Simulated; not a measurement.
# Sc3Re: one candidate of a structure search, part 2 of 2

Where does this trial cell of Sc3Re go when cell and atoms are let free?

DFT PBE, scalar-relativistic, plane waves, PAW. The steps go on from the part before.

**4. Spin check on a coarse mesh**

The input, input.yaml:

```yaml
crystal:
  lattice:
    - [-2.7838957255, 2.7838957255, 2.7838957255]
    - [2.7838957255, -2.7838957255, 2.7838957255]
    - [2.7838957255, 2.7838957255, -2.7838957255]
  atoms:
    - { symbol: Sc, position: [0.5, 0.5, 0.0], spin: 1.0 }
    - { symbol: Sc, position: [0.5, 0.0, 0.5], spin: 1.0 }
    - { symbol: Sc, position: [0.0, 0.5, 0.5], spin: 1.0 }
    - { symbol: Re, position: [0.0, 0.0, 0.0], spin: 1.0 }
basis:
  ecutwfc: 420
kpoints:
  mp_grid: { grid: [4, 4, 4] }
hamiltonian:
  xc: pbe
scf:
  occupations: { method: gaussian, width: 0.1 }
  lower_state_search: "off"
output:
  forces: true
  stress: true
  eigenvalues: true
  populations: true
magnetization:
  spin_polarized: true
```

The run is started by

```
dft run input.yaml --threads 1 --pin off --max-ram 2560MiB --backend cpu --events-out ev --progress --plain --runs-dir out
```

Standard output, shortened:

```text
[...]
SCF converged after 16 iterations
Magnetization: 0.9478 μB (24.4739 up, 23.5261 down)
Absolute magnetization: 1.1871 μB (∫|ρ↑−ρ↓|, with the PAW one-centre terms)
Spin contamination: 0.0362 ħ² per cell (⟨S²⟩ above its minimum at these occupations)
Per-site moments (μB) at R_I (Å): [(0.2589061887285359, 1.14835698676875), (0.25890618872853605, 1.14835698676875), (0.2589061887285359, 1.14835698676875), (-0.09725254652781955, 1.14835698676875)]
Free energy (F): -17272.048988 eV
[...]
E sigma→0 (E₀):  -17272.038832 eV
Entropy (-TS):   -0.020313 eV (-5.078 meV/atom)
Fermi energy:    11.835603 eV
[...]
--- Forces (eV/Å), atoms counted from 1 ---
  atom   1  Sc     0.00000000    -0.00000000     0.00000000
  atom   2  Sc     0.00000000     0.00000000     0.00000000
  atom   3  Sc     0.00000000    -0.00000000     0.00000000
  atom   4  Re    -0.00000000    -0.00000000    -0.00000000
[...]
--- Stress (GPa, compression-positive) ---
        0.500503       0.000000       0.000000
        0.000000       0.500503      -0.000000
       -0.000000       0.000000       0.500503
  P = ⅓ Tr σ = 0.5005 GPa (5.005 kbar)
--- Band table (eV; the first three rows and the last of 16) ---
[...]
--- Löwdin populations: 4 sites ---
  site symbol       q [e]    m [muB]
     0     Sc     10.7477     0.3561
     1     Sc     10.7477     0.3561
     2     Sc     10.7477     0.3561
     3     Re     15.3086    -0.1310
  spilling = 0.009341 (of n_electrons = 48.000000)
```

Wall time 5.4 s (1 thread of Arm Neoverse V2, shared host); peak memory 0.36 GiB.

Site by site:

| atom | moment in the atom's sphere (μB) | Löwdin electrons |
| --- | --- | --- |
| Sc1 | 0.26 | 10.75 |
| Sc2 | 0.26 | 10.75 |
| Sc3 | 0.26 | 10.75 |
| Re4 | -0.10 | 15.31 |

The Löwdin counts miss 0.45 of the 48 electrons, which the atomic orbitals do not span, so they are no charges.

The same cell is solved with trial moments on Re and Sc. The largest site moment that stays is 0.26 μB and the cell's total 0.95 μB. The workflow keeps spin only above 0.25 μB on a site, so spin is kept from here on.

**5. Relaxation on the finer mesh**

The end of the coarse run is made exact in the group found at a tolerance of 0.06 Å and reduced to its primitive cell.

The input, input.yaml:

```yaml
crystal:
  lattice:
    - [-2.7838957255, 2.7838957255, 2.7838957255]
    - [2.7838957255, -2.7838957255, 2.7838957255]
    - [2.7838957255, 2.7838957255, -2.7838957255]
  atoms:
    - { symbol: Sc, position: [0.5, 0.5, 0.0], spin: 0.28 }
    - { symbol: Sc, position: [0.5, 0.0, 0.5], spin: 0.28 }
    - { symbol: Sc, position: [0.0, 0.5, 0.5], spin: 0.28 }
    - { symbol: Re, position: [0.0, 0.0, 0.0] }
basis:
  ecutwfc: 420
kpoints:
  mp_grid: { grid: [12, 12, 12] }
hamiltonian:
  xc: pbe
scf:
  occupations: { method: gaussian, width: 0.1 }
output:
  forces: true
  stress: true
  eigenvalues: true
  populations: true
  write_density: true
  write_potential: true
  elf: true
  volumetric_format: npy
magnetization:
  spin_polarized: true
relax:
  adjacent_minimum: "off"
  f_tol: 0.01
  max_steps: 80
  cell: { stress_tol: 0.05 }
```

The run is started by

```
dft run input.yaml --threads 1 --pin off --max-ram 2560MiB --backend cpu --events-out ev --progress --plain --runs-dir out
```

Standard output, shortened:

```text
Warning: RAYON_NUM_THREADS=1 ignored (pool sized by the plan → 1); use --threads N
[...]
[... 4 set-up lines as earlier in the session ...]
[...]
Crystal: 4 atoms, lattice volume = 86.302 Å³
Basis set: ecut = 420 eV, 1721 PW (Γ), exchange–correlation on 72×72×72 points (8 copies of the dense FFT grid, shifted against one another)
Bands: 30, of which v1, the nominal top of the filled ones, is band 24 counted from 1 (23 counted from 0)
[... 1 set-up line as earlier in the session ...]
Space group: Im-3m (ITA 229), of the structure as read, at distance tolerance 4.4e-5 Å
Magnetic group: BNS 229.140 (UNI 1642), of the structure as read, at distance tolerance 4.4e-5 Å
k-points: 72 of 1728
[...]
Starting moments: Σ|m| = 0.84 μB on 3 of 4 sites
[...]
--- Band table (eV; the first three rows and the last of 144) ---
[...]
--- Relaxed structure (2 steps of the walk, 2 accepted, 1 SCFs on fresh bases) ---
  F+E_penalty+E_count = -17272.04461438 eV   max|allowed force component| = 2.113e-29 eV/Å   (the final SCF, on the basis selected at the relaxed cell)
  cell:  # Å, volume = 86.1738 Å³
    - [-2.782521103657755, 2.782521103657755, 2.782521103657755]
    - [2.782521103657755, -2.782521103657755, 2.782521103657755]
    - [2.782521103657755, 2.782521103657755, -2.782521103657755]
  atoms:
    - { symbol: Sc, position: [0.5, 0.5, 2.061412196596851e-35] }
    - { symbol: Sc, position: [0.5, 4.59296143372117e-36, 0.5] }
    - { symbol: Sc, position: [3.288452585224088e-36, 0.5, 0.5] }
    - { symbol: Re, position: [6.4857289959693e-36, -4.0715965363585034e-35, -3.6752464310492685e-35] }
--- Löwdin populations: 4 sites ---
  site symbol       q [e]    m [muB]
     0     Sc     10.7607     0.3970
     1     Sc     10.7607     0.3970
     2     Sc     10.7607     0.3970
     3     Re     15.2945    -0.1836
  spilling = 0.008822 (of n_electrons = 48.000000)
```

Wall time 78 s (1 thread of Arm Neoverse V2, shared host); peak memory 0.58 GiB.

The steps of the relaxation:

```csv
step,energy from step 1 (eV/cell),largest force component (eV/Å),pressure (GPa),volume (Å³)
1,0.0000,0.0000,-0.06,86.30
2,0.0000,0.0000,0.05,86.17
3,0.0000,0.0000,0.05,86.17
```

Step 1 is the start. Step 3 repeats the geometry before it on a plane-wave basis chosen anew for that cell, so its energy need not be comparable with the rows above.

Lengths and angles in the start's conventional setting:

|  | before | after | change |
| --- | --- | --- | --- |
| a (Å) | 5.568 | 5.565 | 0.0 % |
| b (Å) | 5.568 | 5.565 | 0.0 % |
| c (Å) | 5.568 | 5.565 | 0.0 % |
| volume (Å³/atom) | 21.58 | 21.54 | -0.1 % |
| shortest distance (Å) | 2.784 | 2.783 | 0.0 % |
| space group (0.01 Å) | Im-3m | Im-3m | same |

The run keeps the 48 symmetry operations of the start, so it could not have lowered the symmetry.

Site by site:

| atom | moment in the atom's sphere (μB) | Löwdin electrons |
| --- | --- | --- |
| Sc1 | 0.28 | 10.76 |
| Sc2 | 0.28 | 10.76 |
| Sc3 | 0.28 | 10.76 |
| Re4 | -0.14 | 15.29 |

The Löwdin counts miss 0.42 of the 48 electrons, which the atomic orbitals do not span, so they are no charges.

Axes a, b and c in the maps are those of this run's conventional cell (a, b, c = 5.565, 5.565, 5.565 Å).

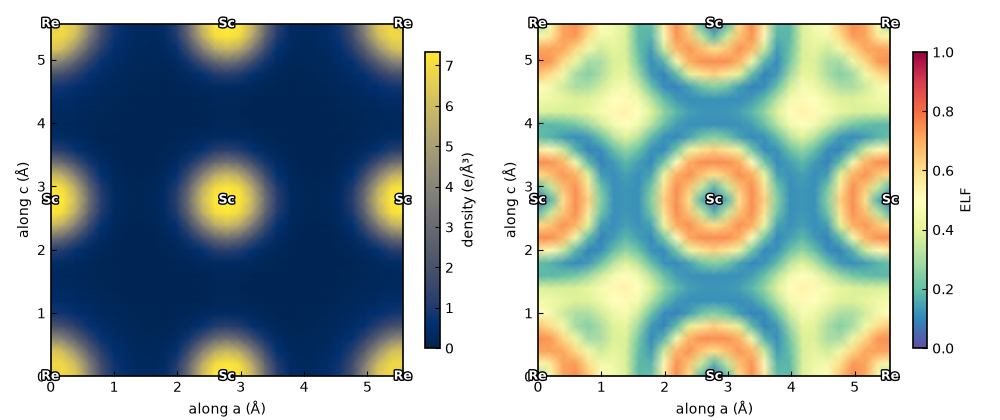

Density (left) and ELF (right) in a lattice plane of the grid's cell (edges 5.57 and 5.57 Å, at 0.000 of the third edge), which holds Sc and Re. Only atoms in the plane are labelled. Both are smooth fields of the valence electrons: close to the nuclei they are not physical.

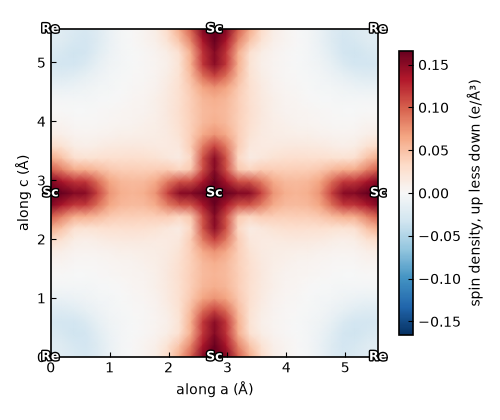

Spin density in a lattice plane of the grid's cell (edges 5.57 and 5.57 Å, at 0.000 of the third edge), which holds Sc and Re.

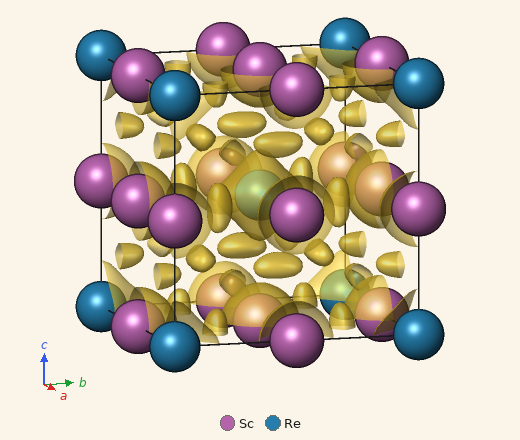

Surface of ELF = 0.48, drawn in one cell.

Outside the cores ELF peaks at 0.54 between the atoms, 2.0 Å from Sc.

**6. Summary of results**

What follows sums up all 2 parts. Changes of volume or cell count from the first structure of part 1.

```
                              quantity                                                                      value
symmetry at the end (tolerance 0.05 Å)                                                space group Im-3m (No. 229)
                     conventional cell  a = 5.565 Å, b = 5.565 Å, c = 5.565 Å, α = 90.00°, β = 90.00°, γ = 90.00°
                                volume                                                              21.54 Å³/atom
              energy over the elements                                                              +0.87 eV/atom
                       gap on the mesh                                                               none (metal)
                          total moment                                                               1.03 μB/cell
```

In words: The space group Im-3m (No. 229) is kept, and the volume per atom grows by 30.0 % from the first guess. With a positive formation energy it can't be a ground state. No finished test with a distortion of lower symmetry is shown, so the end may be a saddle point. The runs treat Re without spin-orbit coupling. Other magnetic orders were not searched.
